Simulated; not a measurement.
# FH9O12Si3Sn: a spread of methods and bases

How do the results and run time of FH9O12Si3Sn respond when the settings are drawn wide?

Program: an electronic-structure code, Gaussian basis. Level of theory: the settings change from run to run. These are calculated values, not measurements.

## Step 1: The relaxed structure

The structure was relaxed beforehand with PBE0-D4 in a triple-zeta def2 set. Sn takes a core potential in def2 sets; no spin-orbit term is included.

SMILES `O[Si](O)(O)[O][Sn]([F])([O][Si](O)(O)O)[O][Si](O)(O)O`, 26 atoms, charge 0, spin multiplicity 1.

Atoms are counted from 1 here; the program's logs count them from 0.

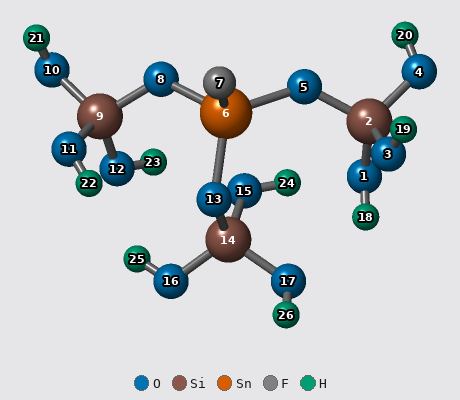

The geometry (oxygen blue, silicon brown, tin orange, fluorine grey, hydrogen teal); atoms are numbered from 1 in the order of the file.

## Step 2: HSE06/def2-TZVP

Options: charge +1, multiplicity 2, restricted open-shell orbitals, atoms shaken by 0.15 Å, a point charge of -1.00 e beside it.

Input file in.yaml:

```yaml
crystal:
  periodic: [false, false, false]
  atoms:
    - {symbol: O, position_ang: [-0.312840, -1.912712, -2.603627]}
    - {symbol: Si, position_ang: [0.366294, -0.842748, -3.119754]}
    - {symbol: O, position_ang: [2.010453, -1.301255, -3.110893]}
    - {symbol: O, position_ang: [-0.007963, -0.497749, -4.520256]}
    - {symbol: O, position_ang: [0.137516, 0.481900, -2.081650]}
    - {symbol: Sn, position_ang: [0.752359, 0.983199, -0.828670]}
    - {symbol: F, position_ang: [2.224690, 2.179759, -0.667785]}
    - {symbol: O, position_ang: [-0.482731, 2.416013, 0.464766]}
    - {symbol: Si, position_ang: [-0.974788, 2.155072, 1.970447]}
    - {symbol: O, position_ang: [-1.482664, 3.463971, 2.438672]}
    - {symbol: O, position_ang: [0.352403, 2.172634, 3.124970]}
    - {symbol: O, position_ang: [-1.893509, 0.598520, 2.562333]}
    - {symbol: O, position_ang: [1.305669, -0.448547, 0.797062]}
    - {symbol: Si, position_ang: [-0.109612, -1.377013, 1.107301]}
    - {symbol: O, position_ang: [-1.300608, -0.844947, 0.363302]}
    - {symbol: O, position_ang: [-0.233698, -1.918572, 2.870851]}
    - {symbol: O, position_ang: [0.404409, -2.983160, 0.542853]}
    - {symbol: H, position_ang: [-0.111931, -2.699887, -1.960505]}
    - {symbol: H, position_ang: [2.902756, -0.791114, -3.457369]}
    - {symbol: H, position_ang: [-0.658402, 0.557478, -4.700724]}
    - {symbol: H, position_ang: [-1.559326, 4.346575, 2.685294]}
    - {symbol: H, position_ang: [1.170818, 1.321479, 3.105438]}
    - {symbol: H, position_ang: [-2.135024, 0.491319, 1.419707]}
    - {symbol: H, position_ang: [-1.168423, -1.465922, -0.581355]}
    - {symbol: H, position_ang: [-0.592666, -0.795413, 2.881558]}
    - {symbol: H, position_ang: [1.578429, -3.085644, 0.620498]}
basis:
  gaussian: {orbitals: def2-TZVP, point_charges: [{charge: -1.00, position_ang: [5.805, 0.453, -0.962]}]}
total_charge: 1
magnetization: {spin_polarized: false, initial_magnetization: 1}
hamiltonian: {xc: {name: HSE06}}
output: {forces: true}
```

Started as:

```sh
dft run in.yaml --threads 6 --pin off --events-out ev --progress --plain --max-ram 174080MiB --backend cuda --devices 0, --max-vram 75GiB
```

The log of the run (excerpt; [...] marks lines left out):

```text
Functional definition: HSE06
  name "HSE06"
  cite "Heyd, Scuseria & Ernzerhof, J. Chem. Phys. 118, 8207 (2003) doi:10.1063/1.1564060"
  cite "Krukau, Vydrov, Izmaylov & Scuseria, J. Chem. Phys. 125, 224106 (2006) doi:10.1063/1.2404663"
  cite "Heyd & Scuseria, J. Chem. Phys. 120, 7274 (2004) doi:10.1063/1.1668634"
  cite "Ernzerhof & Perdew, J. Chem. Phys. 109, 3313 (1998) doi:10.1063/1.476928"
  cite "Perdew, Burke & Ernzerhof, Phys. Rev. Lett. 77, 3865 (1996) doi:10.1103/PhysRevLett.77.3865"
  parent pbe
[...]
  # The whole range is PBE's own exchange, as in plane waves. The composition of these papers is wPBEh.
[...]
3629 factors; their error is unknown
210 factors; integrals over basis functions are off by at most 2.4e-7 eV
[...]
mean field -56859.56796708 eV, -2089.5505819906 hartree, gradient 4.1e-6 eV, S^2 0.750000; 11 other end points of the search recorded, 0 dependent functions left out
[...]
reference -56859.56803531 eV, -2089.5505844982 hartree; 89, 88 occupied and 529, 530 virtual orbitals, 3629 factors
Total energy: -56859.56803531 eV, -2089.5505844982 hartree
Atom 0 at    -0.312840    -1.912712    -2.603627 Å, force    -8.413596   -15.965430     9.590671 eV/Å
Atom 1 at     0.366294    -0.842748    -3.119754 Å, force    13.016445    10.298377    -2.433197 eV/Å
Atom 2 at     2.010453    -1.301255    -3.110893 Å, force     1.406247     2.620078    -0.600179 eV/Å
[...]
Atom 10 at     0.352403     2.172634     3.124970 Å, force     3.702933    -4.620402    -0.879672 eV/Å
Atom 11 at    -1.893509     0.598520     2.562333 Å, force     1.342446     3.158344    -6.945983 eV/Å
Atom 12 at     1.305669    -0.448547     0.797062 Å, force    -3.423275     0.633078    -0.880621 eV/Å
Atom 13 at    -0.109612    -1.377013     1.107301 Å, force     9.897582    -6.440503     5.255449 eV/Å
Atom 14 at    -1.300608    -0.844947     0.363302 Å, force    -4.245691    -1.001905    -7.119829 eV/Å
Atom 15 at    -0.233698    -1.918572     2.870851 Å, force    -1.388609     6.802300    -3.849284 eV/Å
Atom 16 at     0.404409    -2.983160     0.542853 Å, force     3.972919     1.830271    -0.076182 eV/Å
Atom 17 at    -0.111931    -2.699887    -1.960505 Å, force    -0.387594     2.195048    -2.158271 eV/Å
Atom 18 at     2.902756    -0.791114    -3.457369 Å, force    -3.756806    -1.789578     1.446441 eV/Å
Atom 19 at    -0.658402     0.557478    -4.700724 Å, force     3.251042    -5.371037     0.790799 eV/Å
Atom 20 at    -1.559326     4.346575     2.685294 Å, force    -0.156679     1.592211     0.444995 eV/Å
Atom 21 at     1.170818     1.321479     3.105438 Å, force    -3.666862     3.717915    -0.060946 eV/Å
Atom 22 at    -2.135024     0.491319     1.419707 Å, force     0.300716    -0.451153     4.874173 eV/Å
Atom 23 at    -1.168423    -1.465922    -0.581355 Å, force    -1.273091     2.538595     3.163427 eV/Å
Atom 24 at    -0.592666    -0.795413     2.881558 Å, force     0.485124    -3.871140     1.698793 eV/Å
Atom 25 at     1.578429    -3.085644     0.620498 Å, force    -5.515239     0.687569    -0.288133 eV/Å
Dipole moment:     0.185446     0.361500    -0.648659 e Å
```

Run time: 34 s. Hardware: 1 × H100 with 6 threads of AMD EPYC 7R13, shared host; peak host memory 2.5 GiB.

Largest force 38.251 eV/Å.

## Step 3: RPA/ANO-RCC-VTZP

Options: multiplicity 3, restricted open-shell orbitals, atoms shaken by 0.03 Å, finite nuclei.

Input file in.yaml:

```yaml
crystal:
  periodic: [false, false, false]
  atoms:
    - {symbol: O, position_ang: [-0.470748, -1.887351, -2.177397]}
    - {symbol: Si, position_ang: [0.382979, -0.644435, -2.977664]}
    - {symbol: O, position_ang: [1.926798, -1.266921, -3.089853]}
    - {symbol: O, position_ang: [-0.148671, -0.438929, -4.510524]}
    - {symbol: O, position_ang: [0.216016, 0.648599, -2.120188]}
    - {symbol: Sn, position_ang: [0.748703, 1.126282, -0.399491]}
    - {symbol: F, position_ang: [2.358779, 2.130252, -0.621365]}
    - {symbol: O, position_ang: [-0.425803, 2.313103, 0.584930]}
    - {symbol: Si, position_ang: [-0.849550, 2.206354, 2.112755]}
    - {symbol: O, position_ang: [-1.804284, 3.446934, 2.645961]}
    - {symbol: O, position_ang: [0.461620, 2.141312, 3.076878]}
    - {symbol: O, position_ang: [-1.625231, 0.775886, 2.433220]}
    - {symbol: O, position_ang: [1.270588, -0.294289, 0.827062]}
    - {symbol: Si, position_ang: [0.134694, -1.496507, 1.049080]}
    - {symbol: O, position_ang: [-1.267014, -1.014939, 0.215614]}
    - {symbol: O, position_ang: [-0.149587, -1.762884, 2.575207]}
    - {symbol: O, position_ang: [0.560873, -2.889861, 0.281516]}
    - {symbol: H, position_ang: [0.064836, -2.666861, -1.854914]}
    - {symbol: H, position_ang: [2.542091, -0.801686, -3.631276]}
    - {symbol: H, position_ang: [-0.742406, 0.357388, -4.622589]}
    - {symbol: H, position_ang: [-1.418472, 4.323806, 2.485247]}
    - {symbol: H, position_ang: [1.044443, 1.406692, 3.016256]}
    - {symbol: H, position_ang: [-2.126040, 0.355933, 1.647515]}
    - {symbol: H, position_ang: [-1.308238, -1.347639, -0.692284]}
    - {symbol: H, position_ang: [-0.682907, -0.983254, 3.012944]}
    - {symbol: H, position_ang: [1.311625, -3.435547, 0.704327]}
basis:
  gaussian: {orbitals: ANO-RCC-VTZP, nuclear_model: gaussian}
magnetization: {spin_polarized: false, initial_magnetization: 2}
hamiltonian: {xc: {name: HF}}
correlation: {method: rpa}
```

Launched as before.

The log of the run (excerpt; [...] marks lines left out):

```text
Functional definition: HF
  name "HF"
  cite "Fock, Z. Phys. 61, 126 (1930) doi:10.1007/BF01340294"
  parent pbe
[...]
4237 factors; integrals over basis functions are off by at most 8.4e-4 eV
[...]
mean field -218969.71343583 eV, -8046.9885457642 hartree, gradient 3.0e-6 eV, S^2 2.000000; 6 other end points of the search recorded, 0 dependent functions left out
[...]
46 core orbitals not correlated: weight in the atoms' cores, before any rotation towards them, 1.000 or more for the frozen orbitals, at most 0.000 for the correlated occupied ones
reference -218969.71343583 eV, -8046.9885457642 hartree; 58, 56 occupied and 582, 584 virtual orbitals, 4237 factors
Total energy: -219090.49038629 eV, -8051.4270168282 hartree
Relativity: scalar
```

It took 92 s on 1 × H100 with 6 threads of AMD EPYC 7R13, shared host; peak host memory 9.1 GiB.

## Step 4: r2SCAN0/STO-3G

Options: coordinates scaled by 1.12, a grid of angular degree 47, the search for lower states set to full.

Input file in.yaml:

```yaml
crystal:
  periodic: [false, false, false]
  atoms:
    - {symbol: O, position_ang: [-0.501427, -2.142092, -2.543445]}
    - {symbol: Si, position_ang: [0.445407, -0.796227, -3.360185]}
    - {symbol: O, position_ang: [2.165230, -1.395772, -3.412902]}
    - {symbol: O, position_ang: [-0.179388, -0.458518, -5.031907]}
    - {symbol: O, position_ang: [0.252936, 0.740730, -2.388875]}
    - {symbol: Sn, position_ang: [0.877792, 1.283235, -0.399225]}
    - {symbol: F, position_ang: [2.662532, 2.394036, -0.679670]}
    - {symbol: O, position_ang: [-0.542297, 2.539055, 0.618976]}
    - {symbol: Si, position_ang: [-0.954188, 2.404717, 2.406401]}
    - {symbol: O, position_ang: [-1.987183, 3.812611, 2.889009]}
    - {symbol: O, position_ang: [0.552745, 2.384445, 3.435091]}
    - {symbol: O, position_ang: [-1.872396, 0.847018, 2.713350]}
    - {symbol: O, position_ang: [1.363872, -0.373448, 0.917608]}
    - {symbol: Si, position_ang: [0.108592, -1.699031, 1.148014]}
    - {symbol: O, position_ang: [-1.392210, -1.139979, 0.240666]}
    - {symbol: O, position_ang: [-0.221803, -1.966497, 2.907924]}
    - {symbol: O, position_ang: [0.658746, -3.255395, 0.358807]}
    - {symbol: H, position_ang: [0.079272, -2.929088, -2.084390]}
    - {symbol: H, position_ang: [2.860127, -0.897511, -4.061092]}
    - {symbol: H, position_ang: [-0.824805, 0.388942, -5.158272]}
    - {symbol: H, position_ang: [-1.569048, 4.797409, 2.812473]}
    - {symbol: H, position_ang: [1.174172, 1.508151, 3.410971]}
    - {symbol: H, position_ang: [-2.390927, 0.425144, 1.866001]}
    - {symbol: H, position_ang: [-1.463970, -1.515616, -0.780298]}
    - {symbol: H, position_ang: [-0.776743, -1.162681, 3.373962]}
    - {symbol: H, position_ang: [1.474974, -3.793646, 0.801043]}
basis:
  gaussian: {orbitals: STO-3G, final_grid: {core_spheres: 20, valence_spheres: 16, degree: 47}}
hamiltonian: {xc: {name: r2SCAN0}}
scf: {lower_state_search: full}
output: {forces: true}
```

Started as:

```sh
dft run in.yaml --threads 6 --pin off --events-out ev --progress --plain --max-ram 174080MiB --backend cpu
```

The log of the run (excerpt; [...] marks lines left out):

```text
Functional definition: r2SCAN0
  name "r2SCAN0"
  cite "Bursch, Neugebauer, Ehlert & Grimme, J. Chem. Phys. 156, 134105 (2022) doi:10.1063/5.0086040"
  cite "Furness, Kaplan, Ning, Perdew & Sun, J. Phys. Chem. Lett. 11, 8208 (2020) doi:10.1021/acs.jpclett.0c02405"
  cite "Furness, Kaplan, Ning, Perdew & Sun, J. Phys. Chem. Lett. 11, 9248 (2020) doi:10.1021/acs.jpclett.0c03077"
  parent r2scan
[...]
1743 factors; integrals over basis functions are off by at most 3.5e-5 eV
[...]
mean field -212724.78314167 eV, -7817.4915904196 hartree, gradient 3.2e-5 eV, S^2 0.000000; 0 other end points of the search recorded, 0 dependent functions left out
[...]
reference -212724.78315114 eV, -7817.4915907676 hartree; 103, 103 occupied and 25, 25 virtual orbitals, 1743 factors
Total energy: -212724.78315114 eV, -7817.4915907676 hartree
[...]
Atom 16 at     0.658746    -3.255395     0.358807 Å, force     0.410593     0.875260     1.230813 eV/Å
Atom 17 at     0.079272    -2.929088    -2.084390 Å, force    -0.569070     2.751416    -1.589309 eV/Å
Atom 18 at     2.860127    -0.897511    -4.061092 Å, force    -2.816935    -0.549300     1.316322 eV/Å
Atom 19 at    -0.824805     0.388942    -5.158272 Å, force     1.789052    -1.993196     1.632067 eV/Å
Atom 20 at    -1.569048     4.797409     2.812473 Å, force     0.075450    -3.170225    -0.242294 eV/Å
Atom 21 at     1.174172     1.508151     3.410971 Å, force    -2.552979     1.740062    -0.802235 eV/Å
Atom 22 at    -2.390927     0.425144     1.866001 Å, force     1.846584     2.078500     1.597202 eV/Å
Atom 23 at    -1.463970    -1.515616    -0.780298 Å, force     1.374450     0.395227     2.744201 eV/Å
Atom 24 at    -0.776743    -1.162681     3.373962 Å, force     1.444715    -1.556204    -2.358418 eV/Å
Atom 25 at     1.474974    -3.793646     0.801043 Å, force    -2.114396     2.335171    -0.251075 eV/Å
Dipole moment:     0.249484     0.146777    -0.379118 e Å
```

Run time: 8.5 s. Hardware: 6 threads of AMD EPYC 7R13, shared host; peak memory 2.4 GiB.

Largest force 3.746 eV/Å, dipole 2.29 D.

## Step 5: wB97X-V/def2-TZVP

Options: charge -1, multiplicity 2, relativity set to none.

Input file in.yaml:

```yaml
crystal:
  periodic: [false, false, false]
  atoms:
    - {symbol: O, position_ang: [-0.447703, -1.912582, -2.270933]}
    - {symbol: Si, position_ang: [0.397685, -0.710917, -3.000165]}
    - {symbol: O, position_ang: [1.933241, -1.246225, -3.047234]}
    - {symbol: O, position_ang: [-0.160168, -0.409391, -4.492774]}
    - {symbol: O, position_ang: [0.225836, 0.661366, -2.132924]}
    - {symbol: Sn, position_ang: [0.783743, 1.145745, -0.356451]}
    - {symbol: F, position_ang: [2.377261, 2.137532, -0.606848]}
    - {symbol: O, position_ang: [-0.484194, 2.267013, 0.552658]}
    - {symbol: Si, position_ang: [-0.851954, 2.147069, 2.148572]}
    - {symbol: O, position_ang: [-1.774270, 3.404117, 2.579472]}
    - {symbol: O, position_ang: [0.493522, 2.128969, 3.067045]}
    - {symbol: O, position_ang: [-1.671783, 0.756266, 2.422634]}
    - {symbol: O, position_ang: [1.217743, -0.333436, 0.819293]}
    - {symbol: Si, position_ang: [0.096957, -1.516992, 1.025012]}
    - {symbol: O, position_ang: [-1.243044, -1.017838, 0.214880]}
    - {symbol: O, position_ang: [-0.198038, -1.755801, 2.596361]}
    - {symbol: O, position_ang: [0.588166, -2.906603, 0.320364]}
    - {symbol: H, position_ang: [0.070778, -2.615257, -1.861063]}
    - {symbol: H, position_ang: [2.553685, -0.801349, -3.625975]}
    - {symbol: H, position_ang: [-0.736433, 0.347270, -4.605600]}
    - {symbol: H, position_ang: [-1.400935, 4.283401, 2.511137]}
    - {symbol: H, position_ang: [1.048368, 1.346563, 3.045510]}
    - {symbol: H, position_ang: [-2.134756, 0.379593, 1.666072]}
    - {symbol: H, position_ang: [-1.307116, -1.353229, -0.696695]}
    - {symbol: H, position_ang: [-0.693520, -1.038108, 3.012466]}
    - {symbol: H, position_ang: [1.316941, -3.387184, 0.715217]}
basis:
  gaussian: {orbitals: def2-TZVP}
total_charge: -1
magnetization: {spin_polarized: true, initial_magnetization: 1}
hamiltonian: {xc: {name: wB97X-V}, pseudopotentials: {relativity: none}}
output: {forces: true}
```

Started as:

```sh
dft run in.yaml --threads 6 --pin off --events-out ev --progress --plain --max-ram 174080MiB --backend cuda --devices 0, --max-vram 75GiB
```

The log of the run (excerpt; [...] marks lines left out):

```text
Functional definition: wB97X-V
  name "wB97X-V"
  cite "Mardirossian & Head-Gordon, Phys. Chem. Chem. Phys. 16, 9904 (2014) doi:10.1039/C3CP54374A"
  cite "Becke, J. Chem. Phys. 107, 8554 (1997) doi:10.1063/1.475007"
  cite "Vydrov & Van Voorhis, J. Chem. Phys. 133, 244103 (2010) doi:10.1063/1.3521275"
[...]
      + integral(e_c_pw_opposite_spin*poly(b97_u_opposite, cos0, cos1)) + vv10(b, c)
3552 factors; their error is unknown
777 factors; integrals over basis functions are off by at most 9.0e-6 eV
[...]
mean field -56913.44575164 eV, -2091.5305540538 hartree, gradient 4.8e-5 eV, S^2 0.752963; 0 other end points of the search recorded, 0 dependent functions left out
[...]
reference -56913.44574917 eV, -2091.5305539629 hartree; 90, 89 occupied and 528, 529 virtual orbitals, 3552 factors
Total energy: -56913.44574917 eV, -2091.5305539629 hartree
[...]
Atom 16 at     0.588166    -2.906603     0.320364 Å, force    -0.092179    -0.863381    -0.211612 eV/Å
Atom 17 at     0.070778    -2.615257    -1.861063 Å, force     0.055881     0.032189     0.083659 eV/Å
Atom 18 at     2.553685    -0.801349    -3.625975 Å, force    -0.031833     0.126143     0.069371 eV/Å
Atom 19 at    -0.736433     0.347270    -4.605600 Å, force     0.069170     0.054113     0.225991 eV/Å
Atom 20 at    -1.400935     4.283401     2.511137 Å, force     0.093470    -0.062095    -0.100592 eV/Å
Atom 21 at     1.048368     1.346563     3.045510 Å, force     0.047373    -0.103843    -0.256933 eV/Å
Atom 22 at    -2.134756     0.379593     1.666072 Å, force     0.139524     0.019616    -0.171499 eV/Å
Atom 23 at    -1.307116    -1.353229    -0.696695 Å, force     0.072278     0.176546     0.040845 eV/Å
Atom 24 at    -0.693520    -1.038108     3.012466 Å, force     0.018248     0.095183    -0.082860 eV/Å
Atom 25 at     1.316941    -3.387184     0.715217 Å, force     0.055573     0.109124     0.024415 eV/Å
Dipole moment:    -0.105124    -0.501560    -0.273517 e Å
```

Wall time 11 s (1 × H100 with 6 threads of AMD EPYC 7R13, shared host); peak host memory 2.5 GiB.

Largest force 3.587 eV/Å, ⟨S²⟩ 0.753.

## Step 6: revPBE0/def2-SVP

Set apart from the defaults: atoms shaken by 0.15 Å, finite nuclei.

Input file in.yaml:

```yaml
crystal:
  periodic: [false, false, false]
  atoms:
    - {symbol: O, position_ang: [-0.375865, -1.820248, -1.901933]}
    - {symbol: Si, position_ang: [0.521725, -0.738287, -3.048886]}
    - {symbol: O, position_ang: [2.009286, -1.368580, -3.085239]}
    - {symbol: O, position_ang: [-0.213665, -0.391332, -4.431974]}
    - {symbol: O, position_ang: [0.293066, 0.678965, -2.291449]}
    - {symbol: Sn, position_ang: [1.147333, 0.953112, -0.326005]}
    - {symbol: F, position_ang: [2.454069, 1.843521, -0.365307]}
    - {symbol: O, position_ang: [-0.415130, 2.283097, 0.691403]}
    - {symbol: Si, position_ang: [-0.695306, 2.059026, 2.153747]}
    - {symbol: O, position_ang: [-1.798029, 3.528055, 2.701025]}
    - {symbol: O, position_ang: [0.320895, 2.039379, 3.051485]}
    - {symbol: O, position_ang: [-1.582651, 0.637232, 2.169827]}
    - {symbol: O, position_ang: [1.457216, -0.536527, 0.917764]}
    - {symbol: Si, position_ang: [0.211201, -1.704895, 0.999485]}
    - {symbol: O, position_ang: [-0.996533, -1.001164, 0.230705]}
    - {symbol: O, position_ang: [-0.377891, -1.853912, 2.593108]}
    - {symbol: O, position_ang: [0.513080, -3.191857, 0.401754]}
    - {symbol: H, position_ang: [-0.146656, -2.562714, -1.899442]}
    - {symbol: H, position_ang: [2.635161, -0.795959, -3.556966]}
    - {symbol: H, position_ang: [-0.469349, 0.415770, -4.587605]}
    - {symbol: H, position_ang: [-1.271536, 4.202241, 2.633368]}
    - {symbol: H, position_ang: [1.085610, 1.438538, 3.089219]}
    - {symbol: H, position_ang: [-1.831925, 0.592486, 1.869312]}
    - {symbol: H, position_ang: [-1.291283, -1.329696, -0.587082]}
    - {symbol: H, position_ang: [-0.518308, -1.035970, 3.303338]}
    - {symbol: H, position_ang: [1.348698, -3.549798, 0.675392]}
basis:
  gaussian: {orbitals: def2-SVP, nuclear_model: gaussian}
hamiltonian: {xc: {name: revPBE0}}
```

Launched as before.

The log of the run (excerpt; [...] marks lines left out):

```text
Functional definition: revPBE0
  name "revPBE0"
  cite "Zhang & Yang, Phys. Rev. Lett. 80, 890 (1998) doi:10.1103/PhysRevLett.80.890"
  cite "Adamo & Barone, J. Chem. Phys. 110, 6158 (1999) doi:10.1063/1.478522"
  cite "Perdew, Burke & Ernzerhof, Phys. Rev. Lett. 77, 3865 (1996) doi:10.1103/PhysRevLett.77.3865"
[...]
2963 factors; integrals over basis functions are off by at most 1.5e-3 eV
[...]
mean field -56801.59834453 eV, -2087.4202376551 hartree, gradient 4.2e-5 eV, S^2 0.000000; 0 other end points of the search recorded, 0 dependent functions left out
reference -56801.59839920 eV, -2087.4202396644 hartree; 89, 89 occupied and 218, 218 virtual orbitals, 2963 factors
Total energy: -56801.59839920 eV, -2087.4202396644 hartree
```

Run time: 2.8 s. Hardware: 1 × H100 with 6 threads of AMD EPYC 7R13, shared host; peak host memory 2.4 GiB.

[end of part 1 of 2]
